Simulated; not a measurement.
# P_F in MgF2 (P4_2/mnm), charge +1, part 2 of 2

One charge state (+1) of a substitutional impurity in MgF2 (P4_2/mnm), run in a cell of 72 host atoms with 1 F taken out and 1 P put in.

Plane-wave PAW DFT, PBEsol; relaxation and single points of a defect supercell at fixed charge in a uniform background.

So far: Starting point; Relaxation, PBEsol.

## (2) Relaxation, PBEsol (continued)

Level of this step: plane-wave PAW DFT, PBEsol; relaxation of all atoms of a defect supercell at fixed charge in a uniform background; PAW set soft_1.

Relaxation path:

| step | energy less that of the first step (eV) | largest force component (eV/Å) |
| --- | --- | --- |
| 1 | 0.0000 | 7.8703 |
| 2 | -3.0938 | 3.6696 |
| 3 | -4.7710 | 1.2169 |
| 4 | -5.1150 | 0.2855 |
| 5 | -5.1701 | 0.2390 |
| 6 | -5.1856 | 0.1445 |
| 7 | -5.2022 | 0.1695 |
| 8 | -5.3011 | 0.5894 |
| 9 | -5.4631 | 0.7553 |
| 10 | -5.6510 | 0.5729 |
| 11 | -5.7008 | 0.3919 |
| 12 | -5.7282 | 0.1461 |
| 13 | -5.7299 | 0.0494 |
| 14 | -5.7302 | 0.0250 |
| 15 | -5.7303 | 0.0032 |

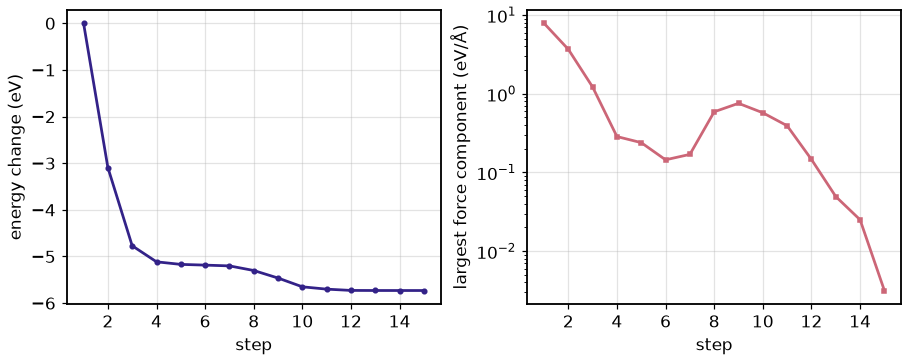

Energy and largest force along the relaxation.

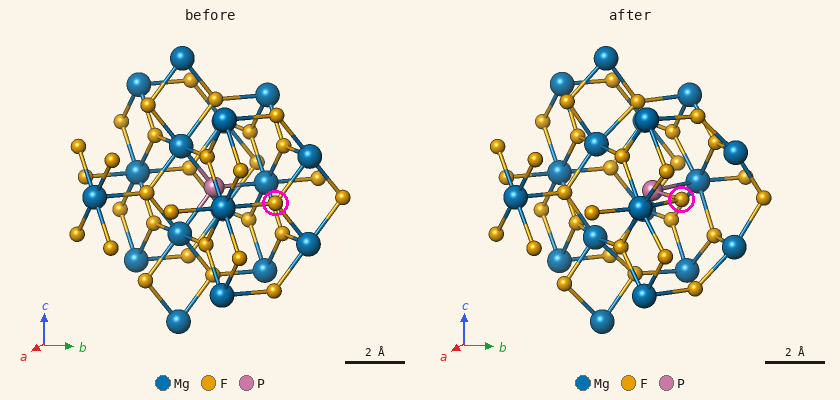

Before and after: the atoms that start within 5 Å of the centre. F66, which moves most, is ringed if it is among them.

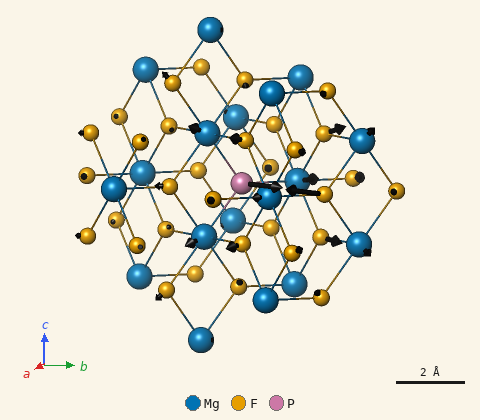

Displacements in the relaxation from the typed sites near the centre, exaggerated, the mean shift taken out; the longest in the cell stands for 0.81 Å.

The atoms that moved most (Å, from the sites as typed, ahead of the random displacement, the mean shift of all atoms taken out):

```csv
atom,dx,dy,dz,length
F66,-0.398,-0.710,0.000,0.814
P28,0.340,0.695,0.002,0.774
Mg25,-0.395,0.209,-0.001,0.446
F27,-0.231,0.268,-0.095,0.367
F33,-0.231,0.268,0.095,0.366
F71,0.239,-0.177,0.052,0.303
F65,0.238,-0.177,-0.052,0.301
Mg68,0.212,-0.178,0.095,0.293
```

The largest force component ends at 0.0032 eV/Å, within the tolerance of 0.02 eV/Å. The energy fell by 5.73 eV, counted from the randomly displaced start.

Neighbours of P28 at the end:

```csv
atom,distance (Å)
F66,1.780
Mg25,2.333
Mg68,2.538
Mg62,2.540
F33,2.713
F27,2.716
F65,2.751
F71,2.751
```

Among the atoms that came to bonding distance: F66–P28 1.78 Å (from 3.35).

## (3) Levels and charges at this geometry

Defect states can disperse in a cell of this size, so the energy is taken again at a 2×2×2 shifted mesh, on the relaxed structure. This run also reports how far each state near the gap is spread, and the spin density at the nuclei.

The sampling is now a 2×2×2 shifted mesh.

The input, qp1_M1.point/input.yaml:

```yaml
crystal:
  checkpoint: "../qp1_M1.relax.run"
  host: checkpoint
total_charge: 1
basis:
  ecutwfc: 420
  xc_grid: 2
hamiltonian:
  xc: pbesol
  pseudopotentials: { kind: paw, paw: { folder: soft_1 }, xc_functional: pbe }
kpoints:
  mp_grid: { grid: [2, 2, 2], shift: [0.5, 0.5, 0.5] }
magnetization:
  spin_polarized: true
  initial_magnetization: 1
  spin_locking: { lock_magnetization: hard }
scf:
  occupations: { method: fermi_dirac, width: 0.01 }
  max_iter: 60
output:
  forces: true
  eigenvalues: true
  charged_corrections:
    epsilon: [2.03, 2.03, 2.06]
    static_epsilon: [5.73, 5.73, 4.84]
    defect_position: [0.401731, 0.598269, 0.5]
  eigenstates: { localisation: true }
  populations: true
  efg: {}
checkpoint:
  read: "../qp1_M1.relax.run"
  write: "../qp1_M1.point.run"
  compress: false
  write_wavefunctions: false
  write_every: 100000
```

The run is started by

```bash
$ dft run input.yaml --threads 4 --pin off --max-ram 15073MiB --backend cpu --events-out ev --progress --plain --runs-dir out
```

Numbers of over 12 decimals in the logs are rounded to 6 here.

What it wrote:

```text
[...]
crystal.checkpoint: the structure is that of <dir>, a `relax` run, at its step 15: its result, under pbesol at a charge of 1 e; 72 atoms read, 0 with a starting moment; crystal.structure_sha256 for this input is
[...]
Crystal: 72 atoms, lattice volume = 791.292 Å³
Basis set: ecut = 420 eV, 15483 PW (Γ), exchange–correlation on 128×128×128 points (8 copies of the dense FFT grid, shifted against one another)
Bands: 359, of which v1, the nominal top of the filled ones, is band 287 counted from 1 (286 counted from 0)
Symmetry: 1 space group operations
[...]
k-points: 4 of 8 (time reversal used)
[...]
Stability of the state it starts from, as read at its close in the collinear treatment: not read negative (Ritz values of 1 − χ₀K, real part plus size of imaginary part, from 1.0 to 1.4, by its mixing steps under no symmetry); [...]
Starting moments: Σ|m| = 1 μB on 72 of 72 sites; this step starts from the density that it was given
[...]
iter 1 solved again at ethr=5.91e-8 eV; its pass at ethr=3.10e-3 eV (dr2=3.39e-4 eV) is discarded
[...]
SCF iter   5: F=-84369.227017 eV  HF=-84369.227017 eV  |F-HF|=4.22e-10  |Δ(HF+E_count)|=   2.21e-9  Δρ=2.34e-7 (↑2.05e-7 ↓2.34e-7)  dr2=8.25e-10  dr2_m=5.20e-11  M=1.000 μB ∫|m|=1.071 μB  ethr=1.15e-12  ⟨swp⟩=3.0  Hψ=6344  notcnv=0
SCF 1 converged in 5 iterations: F = -84369.227017 eV  dr2 = 8.25e-10
[...]
SCF converged after 5 iterations
Magnetization: 1.0000 μB (287.0000 up, 286.0000 down)
Absolute magnetization: 1.0715 μB (∫|ρ↑−ρ↓|, with the PAW one-centre terms)
[...]
Per-site moments (μB) at R_I (Å): [(1.1026374352901145e-5, 0.807938), (4.2343418204837735e-6, 0.815577), (0.000309473, 0.816670), [... 69 left out ...]
Free energy (F): -84369.227017 eV
[...]
Internal energy: -84369.227017 eV  (E = F + TS)
E sigma→0 (E₀):  -84369.227017 eV
Fermi energy:    6.040646 (↑ 6.574155, ↓ 6.040646) eV
[...]
--- Forces (eV/Å), atoms counted from 1 ---
  atom   1  Mg    -0.00028477     0.00006736    -0.00066949
  atom   2  Mg    -0.00031310     0.00035089    -0.00017080
  [... 6 atoms left out ...]
  atom   9  F     -0.00033084     0.00001965     0.00019771
  [... 5 atoms left out ...]
  atom  15  F     -0.00012871    -0.00040657    -0.00047132
  [... 9 atoms left out ...]
  atom  25  Mg    -0.00086747     0.00150984     0.00063628
  [... 2 atoms left out ...]
  atom  28  P      0.00072772    -0.00181813    -0.00237866
  atom  29  F      0.00019615     0.00021537    -0.00089559
  [... 5 atoms left out ...]
  atom  35  F     -0.00065884     0.00052697     0.00106812
  [... 12 atoms left out ...]
  atom  48  F     -0.00065499     0.00044260     0.00011666
  [... 13 atoms left out ...]
  atom  62  Mg     0.00032186    -0.00063218    -0.00061695
  [... 3 atoms left out ...]
  atom  66  F      0.00193202     0.00340413     0.00127730
  [... 1 atom left out ...]
  atom  68  Mg    -0.00036219    -0.00156560     0.00137591
  [... 4 atoms left out ...]
  max |Σ_I F_I| component: 1.63e-5 eV/Å
--- PAW observables at the nuclei: V_zz in 10²¹ V/m², potentials from the cell's mean, atoms counted from 1 ---
  [... 16 lines on atoms farther from the defect left out ...]
  atom   9  F  V_zz =    -4.818845   η = 0.4461   by run symmetry: allowed
            electrostatic potential = -735.677269 V   contact ρ = 3114.882244 e/Å³   contact ρ_s (e/Å³): all electrons +0.017079, valence +0.020530
  [... 10 lines on atoms farther from the defect left out ...]
  atom  15  F  V_zz =    -4.818919   η = 0.4461   by run symmetry: allowed
[...]
atom  25  Mg V_zz =    -2.969450   η = 0.3265   by run symmetry: allowed
[...]
atom  28  P  V_zz =   -31.828129   η = 0.8008   by run symmetry: allowed
[...]
atom  29  F  V_zz =    -4.455890   η = 0.2784   by run symmetry: allowed
[...]
atom  35  F  V_zz =    -4.452642   η = 0.2765   by run symmetry: allowed
[...]
atom  48  F  V_zz =    -4.965384   η = 0.1781   by run symmetry: allowed
[...]
atom  62  Mg V_zz =    +0.913746   η = 0.8302   by run symmetry: allowed
[...]
atom  66  F  V_zz =   +15.300561   η = 0.0462   by run symmetry: allowed
[...]
atom  68  Mg V_zz =    +0.914814   η = 0.8458   by run symmetry: allowed
[...]
F Makov-Payne    = n/a  (the rows are of the electrons' constant alone; dft place-levels tells what screens the charge)
[...]
--- Band table (eV; the first three rows and the last of 8) ---
[...]
[... further k-points left out ...]
--- Löwdin populations: 72 sites ---
  site symbol       q [e]    m [muB]
     0     Mg      8.3426     0.0001
     1     Mg      8.3417     0.0000
  [... 6 atoms left out ...]
     8      F      7.7703     0.0014
  [... 5 atoms left out ...]
    14      F      7.7703     0.0014
  [... 9 atoms left out ...]
    24     Mg      8.3899    -0.0042
  [... 2 atoms left out ...]
    27      P      5.1555     0.8468
    28      F      7.7694     0.0033
  [... 5 atoms left out ...]
    34      F      7.7693     0.0033
  [... 12 atoms left out ...]
    47      F      7.7743     0.0004
  [... 13 atoms left out ...]
    61     Mg      8.3775     0.0079
  [... 3 atoms left out ...]
    65      F      7.4861     0.0200
  [... 1 atom left out ...]
    67     Mg      8.3777     0.0077
  [... 4 atoms left out ...]
  spilling = 0.004380 (of n_electrons = 573.000000)
```

Run time: 3.4 min. Hardware: 4 threads of Arm Neoverse V1, shared host; peak memory 5.3 GiB.

Under PBEsol at a 2×2×2 shifted mesh the largest force component on this structure is 0.00 eV/Å.

States next to the filling edge at the first k-point, on the run's own zero (eigenstates.tsv). The participation number counts the atoms that a state is spread over, of 72; bands count from 0.

| spin | band | energy (eV) | occupation | participation | largest share on | share |
| --- | --- | --- | --- | --- | --- | --- |
| down | 280 | 2.089 | 1.00 | 22.2 | F3 | 0.11 |
| down | 281 | 2.099 | 1.00 | 24.0 | F39 | 0.11 |
| down | 282 | 2.131 | 1.00 | 26.4 | F58 | 0.10 |
| down | 283 | 2.218 | 1.00 | 21.9 | F24 | 0.08 |
| down | 284 | 2.326 | 1.00 | 28.5 | F39 | 0.06 |
| down | 285 | 5.595 | 1.00 | 3.0 | P28 | 0.56 |
| down | 286 | 6.487 | 0.00 | 2.5 | P28 | 0.63 |
| down | 287 | 8.133 | 0.00 | 3.4 | P28 | 0.51 |
| down | 288 | 10.006 | 0.00 | 65.0 | P28 | 0.04 |
| down | 289 | 11.044 | 0.00 | 45.5 | Mg44 | 0.05 |
| down | 290 | 11.203 | 0.00 | 54.6 | F63 | 0.04 |
| up | 281 | 2.095 | 1.00 | 24.9 | F39 | 0.10 |
| up | 282 | 2.124 | 1.00 | 25.8 | F58 | 0.09 |
| up | 283 | 2.215 | 1.00 | 21.5 | F24 | 0.08 |
| up | 284 | 2.321 | 1.00 | 28.5 | F39 | 0.06 |
| up | 285 | 5.132 | 1.00 | 2.5 | P28 | 0.63 |
| up | 286 | 5.357 | 1.00 | 3.0 | P28 | 0.56 |
| up | 287 | 7.788 | 0.00 | 3.2 | P28 | 0.53 |
| up | 288 | 9.979 | 0.00 | 65.8 | F66 | 0.03 |
| up | 289 | 11.029 | 0.00 | 44.7 | F66 | 0.05 |
| up | 290 | 11.186 | 0.00 | 54.9 | F63 | 0.04 |
| up | 291 | 11.276 | 0.00 | 55.2 | F72 | 0.04 |

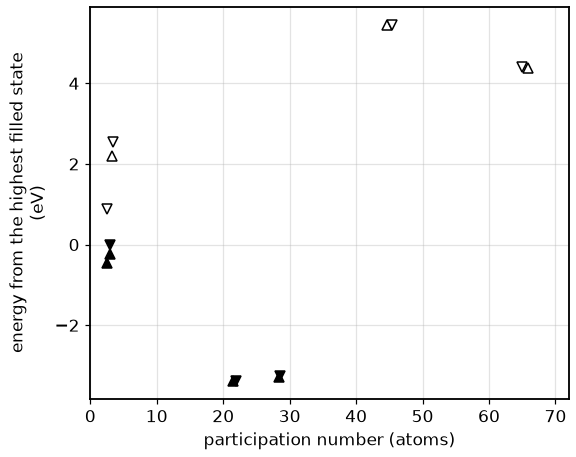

States next to the filling edge at the first k-point: energy against spread. Filled marks are occupied, open marks empty; triangles up and down are the spins.

Under PBEsol at the first k-point of a 2×2×2 shifted mesh, the highest filled state is spin down, spread over 3 of 72 atoms, and the lowest empty one, 0.89 eV above it, is spin down, spread over 2 of 72 atoms.

Löwdin populations of the atoms near the centre, and their excess over far atoms of the same element, which can also hold differences between inequivalent host sites (the log counts sites from 0):

```csv
atom,distance from the centre (Å),electrons,excess
P28,0.77,5.155,-
Mg62,2.26,8.378,0.035
Mg68,2.26,8.378,0.035
Mg25,2.42,8.390,0.048
F66,2.54,7.486,-0.288
F48,2.69,7.774,0.000
F9,2.79,7.770,-0.004
F15,2.79,7.770,-0.004
```

The largest moments in the atoms' spheres: P28 0.20, F66 0.02, F34 0.02, F22 0.02, F33 0.02, F65 0.02 μB.

Isotropic hyperfine couplings from the contact spin densities (Fermi contact term with core polarisation, no dipolar part), the largest:

```
atom  isotope  distance from the centre (Å)  contact spin density (e/Å³)  A (MHz)
 F34      19F                          3.01                        0.207    128.9
 F22      19F                          3.00                        0.206    128.4
 F65      19F                          3.02                        0.123     76.7
 F71      19F                          3.03                        0.121     75.3
 F33      19F                          3.14                       0.0972     60.6
 F27      19F                          3.14                       0.0946     59.0
 P28      31P                          0.77                        0.141     37.8
 F48      19F                          2.69                      -0.0305    -19.0
 F35      19F                          2.85                       0.0284     17.7
 F29      19F                          2.84                       0.0279     17.4
```

From the caveats of place-levels on the PBEsol run of this state at a 2×2×2 shifted mesh, each cut to its opening words:

- charge +1 (1 μB): its displacements don't fall off away from the defect: farther atoms stand 0.062 Å off the host's places
- charge +1 (1 μB): flagged: stability check not made

## (4) What came out

```json
{
  "charge": "+1",
  "total moment": "1.00 μB, locked in the input",
  "energy gained in the first finished relaxation of this state as set up": "5.73 eV, from the randomly displaced start",
  "largest displacement from the ideal sites": "0.81 Å",
  "neighbours of P28": "F 1.78, Mg 2.33, Mg 2.54, Mg 2.54, F 2.71, F 2.72, F 2.75, F 2.75 Å",
  "correction by place-levels, image charge and alignment (PBEsol)": "0.52 eV",
  "move of P28 off its site": "0.77 Å",
  "highest filled state at the first k-point": "spin down, spread over 3 of 72 atoms",
  "lowest empty state at the first k-point": "0.89 eV above it, spin down, spread over 2 of 72 atoms",
  "largest contact hyperfine coupling": "129 MHz (19F, F34)"
}
```

At charge +1 the cell relaxes by 5.73 eV from its start (a figure that depends in part on that start) in its first finished relaxation; after the last one (PBEsol) atoms stand up to 0.81 Å from the ideal sites; at the first k-point the highest filled state is spread over 3 of 72 atoms and the lowest empty one lies 0.89 eV above it. place-levels (PBEsol) holds charge +1 at 1 μB (lowest) and 3 μB (0.14 eV over the lowest), and puts (+1/0) at 3.32 eV above the valence top, with a gap of 6.89 eV. The energy fell by 5.730 eV from the randomly displaced start; against the sites as typed, F66 ends farthest off, by 0.81 Å, once the mean shift is taken out. P28 ends 0.77 Å from where it was put, so the defect's name tells the start alone. Against a neutral run at the same places, place-levels reads the difference in charge as narrow (1.33 Å where it is widest against the cell, wide from 1.59 Å); the carrier so read can be that of either run. Limits: PBEsol makes the gap too small and tends to spread out bound carriers.

[Logs are printed without paths, hosts, clocks, repeated set-up lines and the standing remarks that a program may print on its own settings, such as how far it seeks lower states.]

[Hosts, paths, dates, database ids (printed as entryN), source tags and the programs' standing remarks are cut or masked in the printed files.]

[A defect's name tells the site on which it was built; relaxed atoms can leave that site.]

[For some hosts the program warned that the k-mesh of the response run may be too coarse for force constants and the static dielectric constant; such warnings are not shown here.]
